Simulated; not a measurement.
# AgCl: 9 runs along one coordinate

System: AgCl (2 atoms in the cell).
Method: DFT PBE, scalar-relativistic, plane waves, PAW, no spin polarisation.

The 9 runs differ only in the geometry, by an even scaling of the cell at fixed fractional positions. The structure derives from a Materials Project entry.

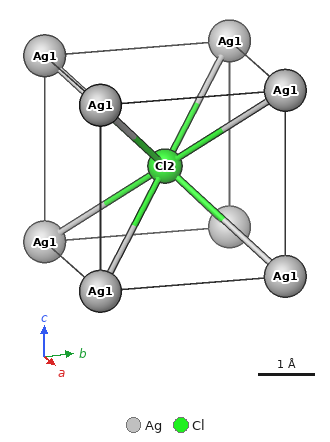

Figure 1. The structure of run 5 (ball-and-stick view of the cell of the calculation, seen slightly off an axis; atoms are numbered from 1 in the order of the input).

## Input of run 5
```yaml
crystal:
  lattice:
    - [3.5047815233, 0.0, 0.0]
    - [0.0, 3.5047815233, 0.0]
    - [0.0, 0.0, 3.5047815233]
  atoms:
    - { symbol: Ag, position: [0.0, 0.0, 0.0] }
    - { symbol: Cl, position: [0.5, 0.5, 0.5] }
basis:
  ecutwfc: 420
kpoints:
  mp_grid: { grid: [10, 10, 10] }
hamiltonian:
  xc: pbe
scf:
  occupations: { method: gaussian, width: 0.05 }
output:
  forces: true
  stress: true
  eigenvalues: true
```

Lattice vectors (Å) and fractional positions of run 5:
```
   3.504782    0.000000    0.000000
   0.000000    3.504782    0.000000
   0.000000    0.000000    3.504782
Ag  0.000000  0.000000  0.000000
Cl  0.500000  0.500000  0.500000
```

Run 6 differs from it as follows:
```diff
-    - [3.5047815233, 0.0, 0.0]
-    - [0.0, 3.5047815233, 0.0]
-    - [0.0, 0.0, 3.5047815233]
+    - [3.5059834138, 0.0, 0.0]
+    - [0.0, 3.5059834138, 0.0]
+    - [0.0, 0.0, 3.5059834138]
```

## Results, with one run withheld

```tsv
run	volume per atom (Å³)	free energy per atom, from the lowest run given (meV)	pressure (GPa)	gap on the mesh (eV)
1	18.271	33.42	6.19	0.62
2	20.234	0.00	−0.10	0.57
3	21.414	9.60	−2.37	0.57
4	21.505	10.98	−2.51	0.57
5	21.525	11.31	−2.54	0.57
6	21.548	?	?	?
7	22.065	21.18	−3.30	0.57
8	22.699	35.77	−4.04	0.57
9	22.877	40.35	−4.22	0.57
```

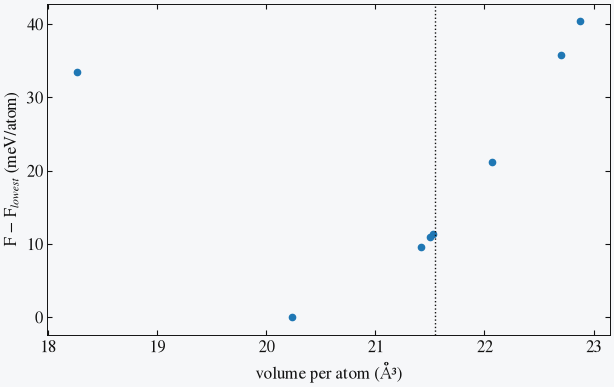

Figure 2. Free energy per atom of the runs given; the dotted line marks run 6.

Fit the runs given and predict run 6.

A cubic polynomial in V^(−2/3) (the Birch–Murnaghan form), fitted to the 8 runs given, misses them by at most 0.01 meV per atom. With x = V^(−2/3) − 0.13037 Å⁻², it reads F = 7.2275 − 3191.9 x + 3.4337e+05 x² + 1.8912e+06 x³ (meV per atom). At run 6 it gives 11.67 meV per atom, and the run itself gives 11.67. The slope of the fit gives a pressure −dF/dV of −2.58 GPa there, and the run prints −2.58 GPa. The fit has its minimum at 20.194 Å³ per atom, where V d²F/dV² gives 47.3 GPa: the bulk modulus at this level, since symmetry fixes the shape and the positions. The gap on the mesh lies between 0.57 eV (run 4) and 0.62 eV (run 1); run 6 has 0.57 eV. These are gaps of this functional on this mesh, which can miss the band edges; they aren't the measured gap.

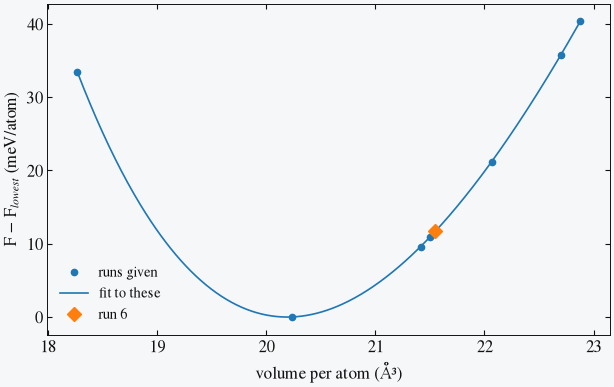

Figure 3. The fit and the withheld run.

## Output, shortened to warnings, some set-up lines, iterations and results (run 6)
```
Basis set: ecut = 420 eV, 847 PW (Γ), exchange–correlation on 48×48×48 points (8 copies of the dense FFT grid, shifted against one another)
Symmetry: 48 space group operations
k-points: 56 of 1000
Initial density: superposition of atomic densities (neutral atoms: chi_scale 0, normalization atom), corrected by the library's trained network
[...]
SCF iter   1: F=—  HF=-8670.596734 eV  |F-HF|=—  |Δ(HF+E_count)|=         —  Δρ=1.68e-3  dr2=1.16e-3  ethr=1.77e-3  ⟨swp⟩=5.6  Hψ=4478  notcnv=0
SCF iter   2: F=—  HF=-8670.597009 eV  |F-HF|=—  |Δ(HF+E_count)|=   2.75e-4  Δρ=1.09e-3  dr2=3.39e-4  ethr=4.46e-6  ⟨swp⟩=2.6  Hψ=1997  notcnv=0
SCF iter   3: F=—  HF=-8670.596923 eV  |F-HF|=—  |Δ(HF+E_count)|=   8.65e-5  Δρ=4.34e-4  dr2=1.69e-5  ethr=1.30e-6  ⟨swp⟩=2.5  Hψ=1508  notcnv=0
SCF iter   4: F=—  HF=-8670.596945 eV  |F-HF|=—  |Δ(HF+E_count)|=   2.20e-5  Δρ=5.08e-5  dr2=4.17e-7  ethr=6.51e-8  ⟨swp⟩=2.7  Hψ=1604  notcnv=0
SCF iter   5: F=-8670.596945 eV  HF=-8670.596945 eV  |F-HF|=1.91e-8  |Δ(HF+E_count)|=   1.48e-7  Δρ=8.22e-6  dr2=1.54e-8  ethr=1.60e-9  ⟨swp⟩=2.0  Hψ=1459  notcnv=0
SCF iter   6: F=-8670.596945 eV  HF=-8670.596945 eV  |F-HF|=3.31e-10  |Δ(HF+E_count)|=   2.35e-8  Δρ=1.95e-6  dr2=1.98e-9  ethr=5.92e-11  ⟨swp⟩=2.0  Hψ=3027  notcnv=0
SCF 1 converged in 6 iterations: F = -8670.596945 eV  dr2 = 1.98e-9
SCF converged after 6 iterations
Free energy (F): -8670.596945 eV
Harris-Foulkes:  -8670.596945 eV  (|F-HF|=3.31e-10)
Internal energy: -8670.596945 eV  (E = F + TS)
E sigma→0 (E₀):  -8670.596945 eV
Fermi energy:    7.677457 eV
--- Per-component energies (eV) ---
  E_band       = -363.679948
  E_kinetic    = 687.434279
  E_local      = -3182.714151  (includes V_loc(G=0)·N_el)
  E_nonlocal   = 112.852835
  E_hartree    = 1392.738524
  E_xc         = -289.117416
  E_vxc        = -352.959597  (∫ρ·V_xc dr)
  E_paw        = -4564.816873  (= ΣΔE_a)
  E_vpaw       = -413.771464  (= ΣTr[D̂ρ^β])
  E_aug_tail   = 0.000414  (compensation charges beyond the density's cutoff)
  E_ewald      = -2826.974558
  E_smearing   = -0.000000  (= −TS)
  E_closure    = -0.000000  (closes the sum)
  Σ components = -8670.596945   (vs F -8670.596945, Δ=0.00e0)
--- Forces (eV/Å), atoms counted from 1 ---
  atom   1  Ag    -0.00000000     0.00000000    -0.00000000
  atom   2  Cl     0.00000000    -0.00000000     0.00000000
  max |Σ_I F_I| component: 7.59e-30 eV/Å
--- Stress (GPa, compression-positive) ---
       -2.578145      -0.000000       0.000000
        0.000000      -2.578145       0.000000
        0.000000       0.000000      -2.578145
  P = ⅓ Tr σ = -2.5781 GPa (-25.781 kbar)
```

Time and hardware: 9 timed runs behind this (PBE single point; inputs of 2 atoms) took 1.5 to 1.8 s of wall time each (median 1.7 s), on one thread (processor not recorded). The program was a development build.
